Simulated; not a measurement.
# PbS: electron bands by LDA, PBEsol and PBE

Galena (PbS), cubic, space group Fm3̄m (No. 225), a = 5.931 Å. The same cell and path were run with LDA, PBEsol and PBE. Each set has its zero at its own valence-band top.

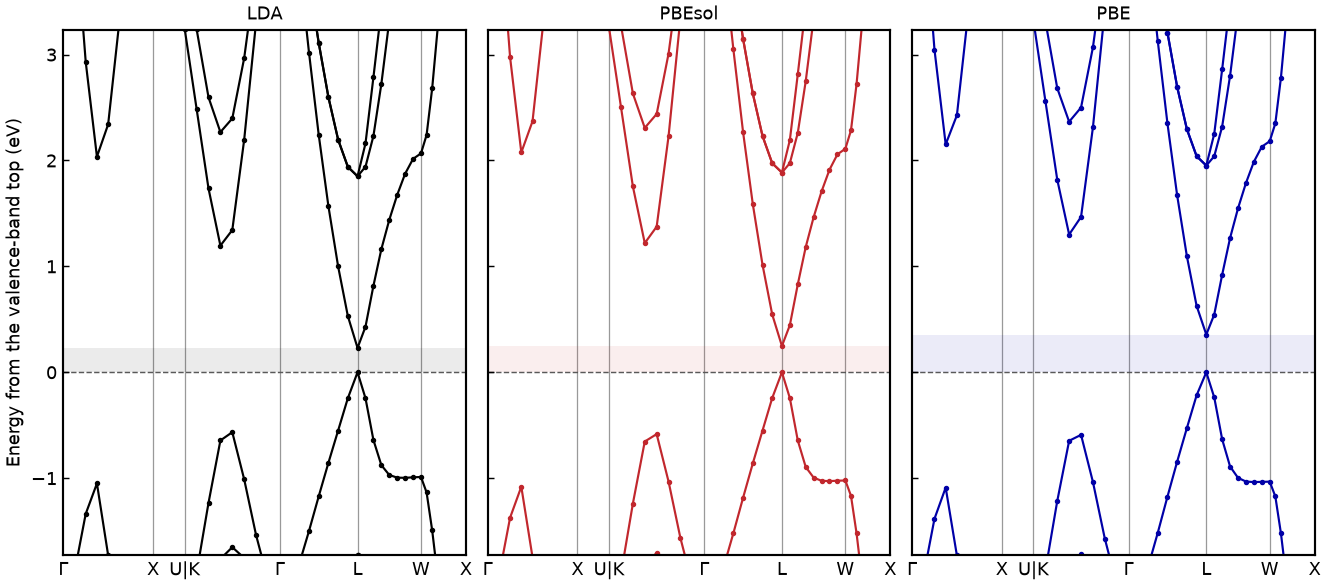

| functional | gap on the path (eV) | smallest vertical gap (eV) | valence top | conduction bottom |
| --- | --- | --- | --- | --- |
| LDA | 0.23 | 0.23 | L | L |
| PBEsol | 0.25 | 0.25 | L | L |
| PBE | 0.36 | 0.36 | L | L |

PBE gives the widest gap on this path, 0.36 eV, and LDA the narrowest, 0.23 eV: 0.13 eV apart. Both band edges stay at the same points. The run leaves out spin–orbit coupling, which for Pb splits and shifts bands noticeably.

Unless a measurement is named, the values are calculated.

Run times and hardware (PbS, 2 atoms, k-mesh 10×10×10, cutoff 420 eV), all on 4 threads of Arm Neoverse V2, shared host:

| run | level | dense mesh | wall time |
| --- | --- | --- | --- |
| SCF | PBE | – | 0.66 s |
| SCF, dense-mesh levels and bands, from a saved state | PBE | 20×20×20 | 2.4 s |
| SCF | LDA | – | 0.71 s |
| SCF, dense-mesh levels and bands, from a saved state | LDA | 16×16×16 | 1.7 s |
| SCF | PBEsol | – | 0.76 s |
| SCF, dense-mesh levels and bands, from a saved state | PBEsol | 16×16×16 | 1.9 s |
